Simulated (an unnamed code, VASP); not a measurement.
## Ti4HS8Cl: VASP beside the unnamed code

One calculation is typed for both programs; each brings its own data sets and cutoff. How far apart do they land? The structure shown is the end of the VASP relaxation below.

Program: the unnamed code. Level of theory: plane waves, with VASP 6.6.1 beside it; single point at revPBE with D3(BJ). Results are calculated unless marked as measured.

### Step 1. The starting structure

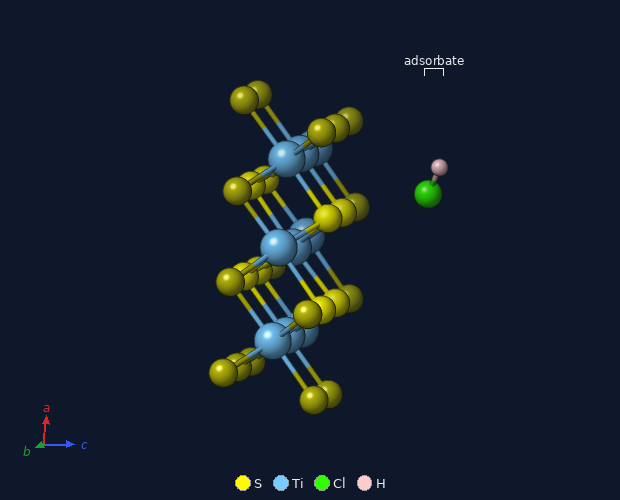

The cell as given, from the side, with the c axis across the page (sulfur yellow, titanium blue, chlorine green, hydrogen pink). Some periodic images of atoms are drawn too.

The cell holds 14 atoms: 8 S, 4 Ti, 1 Cl and 1 H. Its edges and angles: a = 6.824 Å, b = 6.824 Å, c = 22.060 Å, α = 90.0°, β = 90.0°, γ = 120.0°. It derives from TiS2. HCl (tilted) over a hollow site of the (0 0 1) slab of TiS2, cut from the database cell (so at first; earlier steps may have moved the atoms). Vacuum lies along c.

As a file:

```xyz
14
Lattice="6.8240 0.0000 0.0000 -3.4120 5.9098 0.0000 0.0000 0.0000 22.0599" Properties=species:S:1:pos:R:3
S     1.7060    0.9850    8.0900
S     0.0000    3.9398    8.0900
S     5.1180    0.9850    8.0900
S     3.4120    3.9398    8.0900
S     0.0090    1.9951   10.9426
S    -1.7323    4.9171   10.9392
S     3.4283    1.9427   10.9298
S     1.7034    4.9241   10.9176
Ti    3.4656    5.8145    9.5102
Ti    5.1122    2.9536    9.5187
Ti    3.4674    0.0849    9.4985
Ti    1.5988    2.9542    9.5115
Cl    3.3226    3.5782   14.0445
H     3.7672    4.6879   14.5274
```

### Step 2. VASP: relaxation, revPBE with D3(BJ)

This run makes the geometry at which the two programs are then compared.

Lines of VASP's logs that name or quote its potential files are left out.

Input file INCAR:

```
SYSTEM = Ti4HS8Cl
PREC = Normal
ENCUT = 300
EDIFF = 1E-05
NELM = 120
ISMEAR = 0
SIGMA = 0.05
LREAL = Auto
ALGO = Fast
GGA = RE
IVDW = 12
LORBIT = 11
LWAVE = .FALSE.
LCHARG = .FALSE.
NCORE = 4
IBRION = 2
NSW = 60
ISIF = 2
EDIFFG = -0.03
POTIM = 0.4
IDIPOL = 3
LDIPOL = .TRUE.
DIPOL = 0.5 0.5 0.456
ISYM = 0
```

Input file POSCAR:

```
Ti4HS8Cl
1.0
    6.8240011452      0.0000000000      0.0000000000
   -3.4120005726      5.9097583472      0.0000000000
    0.0000000000      0.0000000000     22.0599000000
S Ti Cl H
8 4 1 1
Selective dynamics
Direct
    0.3333333300      0.1666666700      0.3667287700  F F F
    0.3333333300      0.6666666700      0.3667287700  F F F
    0.8333333300      0.1666666700      0.3667287700  F F F
    0.8333333300      0.6666666700      0.3667287700  F F F
    0.1666666700      0.3333333300      0.4958091400  T T T
    0.1666666700      0.8333333300      0.4958091400  T T T
    0.6666666700      0.3333333300      0.4958091400  T T T
    0.6666666700      0.8333333300      0.4958091400  T T T
    0.0000000000      0.0000000000      0.4312689500  T T T
    0.0000000000      0.5000000000      0.4312689500  T T T
    0.5000000000      0.0000000000      0.4312689500  T T T
    0.5000000000      0.5000000000      0.4312689500  T T T
    0.8333333300      0.6666666700      0.5783117800  T T T
    0.8955947600      0.7272418600      0.6332712300  T T T
```

Input file KPOINTS:

```
Automatic mesh
0
Gamma
3 3 1
0 0 0
```

Potentials, in the order of the species: S, Ti, Cl and H (PBE family, release 64).

Launch:

```bash
$ mpirun -np 4 vasp_std
```

Numbers of over 12 decimals in the logs are rounded to 6 here.

The program printed:

```text
[banner, memory and clock lines left out]
running    4 mpi-ranks, on    1 nodes
 distrk:  each k-point on    4 cores,    1 groups
 distr:  one band on    4 cores,    1 groups

 POSCAR found type information on POSCAR S TiClH
 POSCAR found :  4 types and      14 ions
|                                                                             |
|               ----> ADVICE to this user running VASP <----                  |
|                                                                             |
|     You enforced a specific xc type in the INCAR file but a different       |
|     [... a line on the potential file left out ...]
|     I HOPE YOU KNOW WHAT YOU ARE DOING!                                     |
|                                                                             |

 LDA part: xc-table for (Slater+PW92), standard interpolation
 POSCAR, INCAR and KPOINTS ok, starting setup
 FFT: planning ... GRIDC
 FFT: planning ... GRID_SOFT
 FFT: planning ... GRID
 WAVECAR not read
 entering main loop
       N       E                     dE             d eps       ncg     rms          rms(c)
DAV:   1     0.546275882661E+03    0.54628E+03   -0.18216E+04   448   0.789E+02
DAV:   2     0.225097996214E+02   -0.52377E+03   -0.51592E+03   636   0.231E+02
DAV:   3    -0.905658591367E+02   -0.11308E+03   -0.11065E+03   544   0.112E+02
DAV:   4    -0.957930661560E+02   -0.52272E+01   -0.52128E+01   500   0.297E+01
DAV:   5    -0.959725948908E+02   -0.17953E+00   -0.17945E+00   656   0.567E+00    0.377E+01
RMM:   6    -0.828658596087E+02    0.13107E+02   -0.12298E+02   482   0.448E+01    0.145E+01
RMM:   7    -0.807466006249E+02    0.21193E+01   -0.30729E+01   440   0.303E+01    0.169E+01
RMM:   8    -0.799376056765E+02    0.80899E+00   -0.12725E+01   447   0.176E+01    0.604E+00
RMM:   9    -0.799568605588E+02   -0.19255E-01   -0.26872E+00   491   0.617E+00    0.171E+00
RMM:  10    -0.799030618742E+02    0.53799E-01   -0.47788E-01   464   0.251E+00    0.150E+00
RMM:  11    -0.798817603267E+02    0.21302E-01   -0.22392E-01   466   0.229E+00    0.757E-01
RMM:  12    -0.798774243886E+02    0.43359E-02   -0.78770E-02   459   0.123E+00    0.569E-01
RMM:  13    -0.798776409763E+02   -0.21659E-03   -0.23733E-02   503   0.570E-01    0.435E-01
RMM:  14    -0.798775372293E+02    0.10375E-03   -0.42157E-03   449   0.273E-01    0.357E-01
[...]
RMM:  21    -0.798774352988E+02   -0.20650E-03   -0.12178E-04   404   0.579E-02    0.165E-02
RMM:  22    -0.798776163677E+02   -0.18107E-03   -0.44568E-05   343   0.250E-02    0.152E-02
RMM:  23    -0.798776638549E+02   -0.47487E-04   -0.13367E-05   264   0.169E-02    0.787E-03
RMM:  24    -0.798778002926E+02   -0.13644E-03   -0.20413E-05   265   0.137E-02    0.929E-03
RMM:  25    -0.798778902891E+02   -0.89996E-04   -0.11304E-05   261   0.149E-02    0.292E-03
RMM:  26    -0.798779136960E+02   -0.23407E-04   -0.36752E-06   239   0.795E-03    0.370E-03
RMM:  27    -0.798779249191E+02   -0.11223E-04   -0.10265E-06   174   0.447E-03    0.247E-03
RMM:  28    -0.798779315348E+02   -0.66156E-05   -0.75413E-07   164   0.413E-03
   1 F= -.87092878E+02 E0= -.87086548E+02  d E =-.870929E+02
[...]
2 F= -.87405888E+02 E0= -.87400238E+02  d E =-.313010E+00
[...]
3 F= -.87422001E+02 E0= -.87416890E+02  d E =-.329123E+00
[...]
4 F= -.87591206E+02 E0= -.87587081E+02  d E =-.169205E+00
[...]
5 F= -.87774191E+02 E0= -.87771583E+02  d E =-.352190E+00
[...]
6 F= -.87830847E+02 E0= -.87828198E+02  d E =-.566558E-01
 ZBRENT: can't locate minimum, use default step
 trial-energy change:   -0.056656  1 .order   -0.056617   -0.060364   -0.052870
 step:   1.3801(harm=  2.7791)  dis= 0.10302  next Energy=   -88.017305 (dE=-0.243E+00)
 bond charge predicted
       N       E                     dE             d eps       ncg     rms          rms(c)
DAV:   1    -0.807233587447E+02   -0.86388E-01   -0.16042E+01   440   0.128E+01    0.248E+00
RMM:   2    -0.807727006111E+02   -0.49342E-01   -0.73064E-01   449   0.354E+00    0.893E-01
RMM:   3    -0.807862367214E+02   -0.13536E-01   -0.17714E-01   481   0.186E+00    0.107E+00
RMM:   4    -0.807863558217E+02   -0.11910E-03   -0.31383E-02   460   0.888E-01    0.938E-01
RMM:   5    -0.807841190675E+02    0.22368E-02   -0.20669E-02   459   0.611E-01    0.240E-01
RMM:   6    -0.807854304749E+02   -0.13114E-02   -0.10196E-02   477   0.379E-01    0.317E-01
RMM:   7    -0.807849844635E+02    0.44601E-03   -0.13549E-03   443   0.207E-01    0.278E-01
RMM:   8    -0.807843171366E+02    0.66733E-03   -0.21876E-03   476   0.146E-01    0.132E-01
RMM:   9    -0.807843241162E+02   -0.69797E-05   -0.12439E-03   492   0.110E-01    0.337E-02
RMM:  10    -0.807843606799E+02   -0.36564E-04   -0.17631E-04   431   0.665E-02    0.202E-02
RMM:  11    -0.807843713031E+02   -0.10623E-04   -0.43913E-05   344   0.347E-02    0.105E-02
RMM:  12    -0.807843805397E+02   -0.92366E-05   -0.14759E-05   261   0.191E-02
   7 F= -.87956960E+02 E0= -.87954270E+02  d E =-.182768E+00
 curvature:  -1.64 expect dE=-0.112E+00 dE for cont linesearch -0.449E-01
 ZBRENT: increasing intervall
 opt :   3.4502  next Energy=   -88.020176 (dE=-0.246E+00)
 bond charge predicted
       N       E                     dE             d eps       ncg     rms          rms(c)
DAV:   1    -0.806235988540E+02    0.16077E+00   -0.64652E+01   440   0.256E+01    0.672E+00
RMM:   2    -0.808440999478E+02   -0.22050E+00   -0.31556E+00   449   0.698E+00    0.178E+00
RMM:   3    -0.809125173163E+02   -0.68417E-01   -0.81574E-01   495   0.361E+00    0.298E+00
RMM:   4    -0.809082735597E+02    0.42438E-02   -0.93837E-02   453   0.157E+00    0.234E+00
[... the rest is left out ...]
```

From OUTCAR (step 2):

```text
ion  position               nearest neighbor table
   1  0.333  0.167  0.367-   9 2.43  12 2.43  11 2.43
   2  0.333  0.667  0.367-  10 2.43  11 2.43  12 2.43
   3  0.833  0.167  0.367-  11 2.43  10 2.43   9 2.43
   4  0.833  0.667  0.367-  12 2.43   9 2.43  10 2.43
   5  0.167  0.333  0.496-  12 2.43   9 2.43  10 2.43
   6  0.167  0.833  0.496-  11 2.43  10 2.43   9 2.43  13 2.68
   7  0.667  0.333  0.496-  10 2.43  11 2.43  12 2.43  13 2.68
   8  0.667  0.833  0.496-   9 2.43  12 2.43  11 2.43  13 2.68
   9  0.000  0.000  0.431-   1 2.43   4 2.43   3 2.43   8 2.43   5 2.43   6 2.43
  10  0.000  0.500  0.431-   2 2.43   3 2.43   4 2.43   7 2.43   6 2.43   5 2.43
  11  0.500  0.000  0.431-   3 2.43   2 2.43   1 2.43   6 2.43   7 2.43   8 2.43
  12  0.500  0.500  0.431-   4 2.43   1 2.43   2 2.43   5 2.43   8 2.43   7 2.43
  13  0.833  0.667  0.578-  14 1.28   8 2.68   6 2.68   7 2.68
  14  0.896  0.727  0.633-  13 1.28

 Found      5 irreducible k-points:

   k-points           NKPTS =      5   k-points in BZ     NKDIM =      5   number of bands    NBANDS=     44

   dimension x,y,z NGX =    30 NGY =   30 NGZ =   96
   dimension x,y,z NGXF=    60 NGYF=   60 NGZF=  192

   ENCUT  =  300.0 eV  22.05 Ry    4.70 a.u.   9.64  9.64 31.15*2*pi/ulx,y,z

   NELECT =      72.0000    total number of electrons

 k-points in reciprocal lattice and weights: Automatic mesh
   0.00000000  0.00000000  0.00000000       0.111
   0.33333333 -0.00000000  0.00000000       0.222
   0.00000000  0.33333333  0.00000000       0.222
  -0.33333333  0.33333333  0.00000000       0.222
   0.33333333  0.33333333  0.00000000       0.222

 Edisp (eV)   -6.90823

 dipolmoment           0.000000      0.000000     -0.087818 electrons x Angstroem

 average (electrostatic) potential at core
       1 -94.0562       2 -94.0873       3 -94.0926       4 -94.1014       5 -94.0938
       6 -94.0967       7 -94.0998       8 -94.0766       9 -33.6096      10 -33.6903
      11 -33.6008      12 -33.6068      13 -98.5989      14 -42.2140

 E-fermi :  -2.9533

 k-point     1 :       0.0000    0.0000    0.0000
  band No.  band energies     occupation
    ...
     32      -4.2808      2.00000
     33      -4.2502      2.00000
     34      -4.2003      2.00000
     35      -3.1114      1.99999
     36      -3.0973      1.99995
     37      -2.8107      0.00005
     38      -2.5703      0.00000
     39      -2.5537      0.00000
     40      -2.4144      0.00000
     41      -2.4102      0.00000
    ...

 k-point     2 :       0.3333   -0.0000    0.0000
  band No.  band energies     occupation
    ...
     32      -4.6429      2.00000
     33      -4.3032      2.00000
     34      -4.2388      2.00000
     35      -3.8030      2.00000
     36      -3.7646      2.00000
     37      -2.6366      0.00000
     38      -2.3120      0.00000
     39      -2.1548      0.00000
     40      -2.0709      0.00000
     41      -1.6789      0.00000
    ...

 k-point     3 :       0.0000    0.3333    0.0000
  band No.  band energies     occupation
    ...
     32      -4.6357      2.00000
     33      -4.3076      2.00000
     34      -4.2412      2.00000
     35      -3.8032      2.00000
     36      -3.7670      2.00000
     37      -2.6334      0.00000
     38      -2.3101      0.00000
     39      -2.1529      0.00000
     40      -2.0685      0.00000
     41      -1.6762      0.00000
    ...

 Edisp (eV)   -6.90795

  Total      -5.45401    -5.27104    -0.65758    -0.00765     0.16393     0.02974
  in kB      -9.82231    -9.49280    -1.18426    -0.01378     0.29523     0.05356
  external pressure =       -6.83 kB  Pullay stress =        0.00 kB

  energy-cutoff  :      300.00
  volume of cell :      889.64
      direct lattice vectors                 reciprocal lattice vectors
     6.824001145  0.000000000  0.000000000     0.146541593  0.084605828  0.000000000
    -3.412000573  5.909758347  0.000000000     0.000000000  0.169211657  0.000000000
     0.000000000  0.000000000 22.059900000     0.000000000  0.000000000  0.045331121

 POSITION                                       TOTAL-FORCE (eV/Angst)
 -----------------------------------------------------------------------------------
      1.70600      0.98496      8.09000        -0.030918     -0.000064      0.071242
     -0.00000      3.93984      8.09000         0.023040     -0.203964     -0.025805
      5.11800      0.98496      8.09000        -0.132220      0.070651     -0.038728
      3.41200      3.93984      8.09000         0.137065      0.101967     -0.008260
      0.00905      1.99507     10.94262        -0.008690     -0.007101      0.004524
     -1.73228      4.91707     10.93919        -0.007226      0.003149      0.003685
      3.42832      1.94269     10.92981         0.005024     -0.003894     -0.007061
      1.70345      4.92412     10.91762         0.006651      0.011099     -0.000794
      3.46564      5.81446      9.51024        -0.006308      0.007601      0.005026
      5.11216      2.95361      9.51872         0.010586     -0.002864     -0.005596
      3.46744      0.08490      9.49851        -0.002920      0.001982      0.005284
      1.59884      2.95422      9.51147        -0.001047     -0.000039     -0.004304
      3.32261      3.57825     14.04452         0.009997      0.011998      0.006295
      3.76721      4.68788     14.52742        -0.003036      0.009480     -0.005508
 -----------------------------------------------------------------------------------
    total drift:                               -0.002455     -0.001894     -0.029752

  FREE ENERGIE OF THE ION-ELECTRON SYSTEM (eV)
  ---------------------------------------------------
  free  energy   TOTEN  =       -88.4393150089 eV

  energy  without entropy=      -88.4393131658  energy(sigma->0) =      -88.43931409

 reached required accuracy - stopping structural energy minimisation

 vacuum level on the upper side and lower side of the slab         2.227         2.582

 total charge
# of ion       s       p       d       tot
------------------------------------------
    1        1.359   2.381   0.000   3.740
    2        1.360   2.382   0.000   3.741
    3        1.360   2.382   0.000   3.742
    4        1.360   2.381   0.000   3.741
    5        1.360   2.381   0.000   3.741
    6        1.360   2.381   0.000   3.741
    7        1.361   2.384   0.000   3.744
    8        1.360   2.383   0.000   3.742
    9        0.453   0.782   2.421   3.655
   10        0.447   0.788   2.398   3.634
   11        0.454   0.787   2.424   3.665
   12        0.453   0.783   2.421   3.657
   13        1.603   3.564   0.000   5.167
   14        0.550   0.046   0.000   0.596
--------------------------------------------------
tot         14.838  25.804   9.663  50.306

[... 2 further parts left out ...]
```

CONTCAR:

```
Ti4HS8Cl
   1.00000000000000
     6.8240011451999996    0.0000000000000000    0.0000000000000000
    -3.4120005725999998    5.9097583472000004    0.0000000000000000
     0.0000000000000000    0.0000000000000000   22.0598999999999990
  S               Ti              Cl              H
     8     4     1     1
Selective dynamics
Direct
     0.3333333300000021    0.1666666699999979    0.3667287700000017   F   F   F
     0.3333333300000021    0.6666666699999979    0.3667287700000017   F   F   F
     0.8333333300000021    0.1666666699999979    0.3667287700000017   F   F   F
     0.8333333300000021    0.6666666699999979    0.3667287700000017   F   F   F
     0.1701205659957602    0.3375889830826022    0.4960413802570463   T   T   T
     0.1621614986951397    0.8320263566800891    0.4958858590715569   T   T   T
     0.6667538541839190    0.3287253892646014    0.4954606061320808   T   T   T
     0.6662349126536986    0.8332185422470285    0.4949079837124823   T   T   T
     0.9997969894591738    0.9838742324085900    0.4311099497082462   T   T   T
     0.9990358399810551    0.4997845910216124    0.4314940485418423   T   T   T
     0.5153071992289332    0.0143667907894383    0.4305782783457457   T   T   T
     0.4842397628880605    0.4998878364034341    0.4311654628451650   T   T   T
     0.7896414163692095    0.6054814600790644    0.6366539073489578   T   T   T
     0.9486741070182689    0.7932435853000287    0.6585442788294351   T   T   T
```

[end of part 1 of 2]

[Lines on the potential files, build, host, timing and source positions are cut from VASP's logs without a mark.]

[Logs are printed without paths, hosts, clocks, repeated set-up lines and the standing remarks that a program may print on its own settings, such as how far it seeks lower states.]

[Hosts, paths, dates, database ids (printed as entryN), source tags and the programs' standing remarks are cut or masked in the printed files.]
